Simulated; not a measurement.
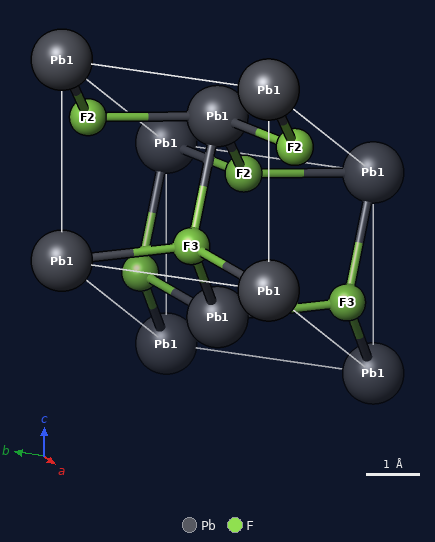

**Figure 1.** The structure as given in the input (ball-and-stick view of the cell 2 times as large as that of the calculation, set on its symmetry axes, seen at an oblique angle; atoms are numbered from 1 in the order of the input).

**PbF2: one change and its effect**

System: PbF2 (Cm, 3 atoms in the cell).
Method of the first run: DFT LDA, scalar-relativistic, plane waves, PAW, no spin polarisation.

The structure derives from an entry of the Crystallography Open Database. Text and figures count atoms from 1; the logs count them from 0 in places.

Input file, the first run:
```yaml
crystal:
  lattice:
    - [0.0, 2.96985, 2.96985]
    - [2.96985, 0.0, 2.96985]
    - [2.96985, 2.96985, 0.0]
  atoms:
    - { symbol: Pb, position: [0.0, 0.0, 0.0] }
    - { symbol: F, position: [0.25, 0.25, 0.1826565315] }
    - { symbol: F, position: [0.75, 0.75, 0.75] }
basis:
  ecutwfc: 420
kpoints:
  mp_grid: { grid: [8, 8, 8] }
hamiltonian:
  xc: lda
scf:
  occupations: { method: gaussian, width: 0.05 }
output:
  forces: true
  stress: true
  eigenvalues: true
```

Hardware: 1 thread of an Arm (aarch64) CPU, shared host.

Output, shortened to warnings, some set-up lines, iterations and results (the first run):
```
Basis set: ecut = 420 eV, 965 PW (Γ)
Symmetry: 2 space group operations
k-points: 150 of 512 (time reversal used)
Initial density: superposition of atomic densities (neutral atoms: chi_scale 0, normalization atom), corrected by the library's trained network
[...]
SCF iter   1: F=—  HF=-13191.165989 eV  |F-HF|=—  |Δ(HF+E_count)|=         —  Δρ=1.94e-2  dr2=1.52e-1  ethr=1.77e-3  ⟨swp⟩=6.0  Hψ=13826  notcnv=0
SCF iter   2: F=—  HF=-13191.143492 eV  |F-HF|=—  |Δ(HF+E_count)|=   2.25e-2  Δρ=1.46e-2  dr2=6.58e-2  ethr=5.43e-4  ⟨swp⟩=2.0  Hψ=6605  notcnv=0
SCF iter   3: F=—  HF=-13191.124785 eV  |F-HF|=—  |Δ(HF+E_count)|=   1.87e-2  Δρ=1.43e-3  dr2=5.57e-4  ethr=2.35e-4  ⟨swp⟩=2.1  Hψ=4858  notcnv=0
SCF iter   4: F=—  HF=-13191.124538 eV  |F-HF|=—  |Δ(HF+E_count)|=   2.46e-4  Δρ=4.15e-4  dr2=4.45e-5  ethr=1.99e-6  ⟨swp⟩=2.3  Hψ=5198  notcnv=0
SCF iter   5: F=—  HF=-13191.124539 eV  |F-HF|=—  |Δ(HF+E_count)|=   4.94e-7  Δρ=4.13e-4  dr2=6.29e-5  ethr=1.59e-7  ⟨swp⟩=2.0  Hψ=4800  notcnv=0
SCF iter   6: F=—  HF=-13191.124524 eV  |F-HF|=—  |Δ(HF+E_count)|=   1.51e-5  Δρ=2.09e-5  dr2=2.30e-7  ethr=1.59e-7  ⟨swp⟩=2.0  Hψ=4045  notcnv=0
SCF iter   7: F=-13191.124524 eV  HF=-13191.124524 eV  |F-HF|=2.98e-10  |Δ(HF+E_count)|=   1.01e-7  Δρ=7.50e-6  dr2=1.34e-8  ethr=3.57e-10  ⟨swp⟩=5.7  Hψ=12264  notcnv=0
SCF 1 converged in 7 iterations: F = -13191.124524 eV  dr2 = 1.34e-8
SCF converged after 7 iterations
Free energy (F): -13191.124524 eV
Harris-Foulkes:  -13191.124524 eV  (|F-HF|=2.98e-10)
Internal energy: -13191.124524 eV  (E = F + TS)
E sigma→0 (E₀):  -13191.124524 eV
Fermi energy:    6.712868 eV
--- Per-component energies (eV) ---
  E_band       = -134.838975
  E_kinetic    = 695.007974
  E_local      = -2274.810020  (includes V_loc(G=0)·N_el)
  E_nonlocal   = 505.728474
  E_hartree    = 868.834750
  E_xc         = -375.517795
  E_vxc        = -335.693815  (∫ρ·V_xc dr)
  E_paw        = -10472.881278  (= ΣΔE_a)
  E_vpaw       = -462.746712  (= ΣTr[D̂ρ^β])
  E_aug_tail   = 0.004023  (compensation charges beyond the density's cutoff)
  E_ewald      = -2137.639442
  E_core_change = 0.148790  (= ΣΔE_core)
  E_smearing   = -0.000000  (= −TS)
  E_closure    = -0.000000  (closes the sum)
  Σ components = -13191.124524   (vs F -13191.124524, Δ=0.00e0)
--- Forces (eV/Å), atoms counted from 1 ---
  atom   1  Pb    -0.12649687    -0.12649687    -0.12470509
  atom   2  F      0.46227326     0.46227326     0.18732410
  atom   3  F     -0.33576104    -0.33576104    -0.06262293
  max |Σ_I F_I| component: 1.53e-5 eV/Å
--- Stress (GPa, compression-positive) ---
       -3.612519       0.556779       1.383800
        0.556779      -3.612519       1.383800
        1.383800       1.383800      -3.963339
  P = ⅓ Tr σ = -3.7295 GPa (-37.295 kbar)
```

The input of the second run differs as follows (lines with − go, lines with + come):
```diff
-    - { symbol: F, position: [0.25, 0.25, 0.1826565315] }
+    - { symbol: F, position: [0.2668358671, 0.2331641329, 0.1994923986] }
```

Predict how the results change.

With the same functional and potentials, the second run lies 11.3 meV per atom lower. The gap on the mesh goes from 3.85 to 3.97 eV. The pressure goes from −3.73 to −4.19 GPa. The largest force goes from 0.680 to 0.501 eV/Å. The number of SCF iterations is the same. The irreducible k-points go from 150 to 260.

Output, shortened to warnings, some set-up lines, iterations and results (the second run):
```
Basis set: ecut = 420 eV, 965 PW (Γ)
Symmetry: 1 space group operations
k-points: 260 of 512 (time reversal used)
Initial density: superposition of atomic densities (neutral atoms: chi_scale 0, normalization atom), corrected by the library's trained network
[...]
SCF iter   1: F=—  HF=-13191.200158 eV  |F-HF|=—  |Δ(HF+E_count)|=         —  Δρ=1.94e-2  dr2=1.52e-1  ethr=1.77e-3  ⟨swp⟩=6.0  Hψ=24083  notcnv=0
SCF iter   2: F=—  HF=-13191.177583 eV  |F-HF|=—  |Δ(HF+E_count)|=   2.26e-2  Δρ=1.46e-2  dr2=6.60e-2  ethr=5.43e-4  ⟨swp⟩=2.0  Hψ=11444  notcnv=0
SCF iter   3: F=—  HF=-13191.158819 eV  |F-HF|=—  |Δ(HF+E_count)|=   1.88e-2  Δρ=1.43e-3  dr2=5.56e-4  ethr=2.36e-4  ⟨swp⟩=2.1  Hψ=8316  notcnv=0
SCF iter   4: F=—  HF=-13191.158567 eV  |F-HF|=—  |Δ(HF+E_count)|=   2.52e-4  Δρ=3.71e-4  dr2=3.23e-5  ethr=1.99e-6  ⟨swp⟩=2.1  Hψ=8545  notcnv=0
SCF iter   5: F=—  HF=-13191.158570 eV  |F-HF|=—  |Δ(HF+E_count)|=   2.88e-6  Δρ=4.04e-4  dr2=6.11e-5  ethr=1.15e-7  ⟨swp⟩=2.0  Hψ=8320  notcnv=0
SCF iter   6: F=—  HF=-13191.158555 eV  |F-HF|=—  |Δ(HF+E_count)|=   1.47e-5  Δρ=2.32e-5  dr2=2.91e-7  ethr=1.15e-7  ⟨swp⟩=2.0  Hψ=8320  notcnv=0
SCF iter   7: F=-13191.158555 eV  HF=-13191.158555 eV  |F-HF|=6.64e-10  |Δ(HF+E_count)|=   1.15e-7  Δρ=7.36e-6  dr2=1.36e-8  ethr=3.57e-10  ⟨swp⟩=5.8  Hψ=21036  notcnv=0
SCF 1 converged in 7 iterations: F = -13191.158555 eV  dr2 = 1.36e-8
SCF converged after 7 iterations
Free energy (F): -13191.158555 eV
Harris-Foulkes:  -13191.158555 eV  (|F-HF|=6.64e-10)
Internal energy: -13191.158555 eV  (E = F + TS)
E sigma→0 (E₀):  -13191.158555 eV
Fermi energy:    6.680932 eV
--- Per-component energies (eV) ---
  E_band       = -134.854850
  E_kinetic    = 694.788541
  E_local      = -2269.550729  (includes V_loc(G=0)·N_el)
  E_nonlocal   = 505.681473
  E_hartree    = 866.244575
  E_xc         = -375.487280
  E_vxc        = -335.651943  (∫ρ·V_xc dr)
  E_paw        = -10472.792825  (= ΣΔE_a)
  E_vpaw       = -462.617308  (= ΣTr[D̂ρ^β])
  E_aug_tail   = 0.004027  (compensation charges beyond the density's cutoff)
  E_ewald      = -2140.195126
  E_core_change = 0.148790  (= ΣΔE_core)
  E_smearing   = -0.000000  (= −TS)
  E_closure    = 0.000000  (closes the sum)
  Σ components = -13191.158555   (vs F -13191.158555, Δ=0.00e0)
--- Forces (eV/Å), atoms counted from 1 ---
  atom   1  Pb    -0.10147975    -0.05799229    -0.05825005
  atom   2  F      0.44006451     0.22253935     0.08991045
  atom   3  F     -0.33854419    -0.16452864    -0.03166266
  max |Σ_I F_I| component: 4.06e-5 eV/Å
--- Stress (GPa, compression-positive) ---
       -3.954130       0.278937       0.651501
        0.278937      -4.265589       1.239967
        0.651501       1.239967      -4.358569
  P = ⅓ Tr σ = -4.1928 GPa (-41.928 kbar)
```

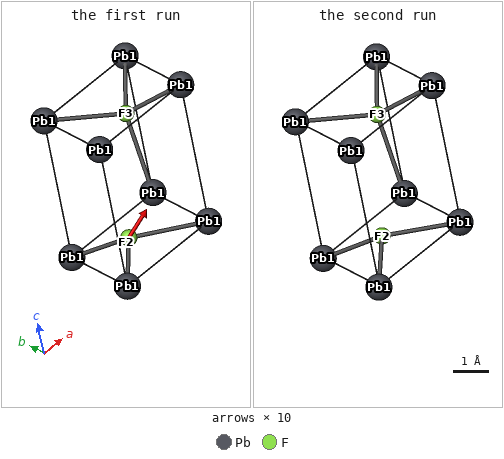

**Figure 2.** The two input geometries at one scale (ball-and-stick view of the cell of the calculation, seen slightly off an axis). The red arrows on the first give the shifts of the atoms relative to the cell, magnified 10 times. F2 moves most: 0.100 Å. Pb stays in place. The cell doesn't change. Among the contacts that change: Pb1–F2 2.587 → 2.523 Å.

The two runs side by side:

```tsv
quantity	the first run	the second run
outcome	converged	converged
free energy per atom (eV)	−4397.0415	−4397.0529
gap on the mesh (eV)	3.85	3.97
pressure (GPa)	−3.73	−4.19
largest force (eV/Å)	0.680	0.501
SCF iterations	7	7
irreducible k-points	150	260
plane waves at Γ	965	965
wall time (shared host)	13 s	21 s
```

For both runs: Spin–orbit coupling is left out, which matters for Pb.
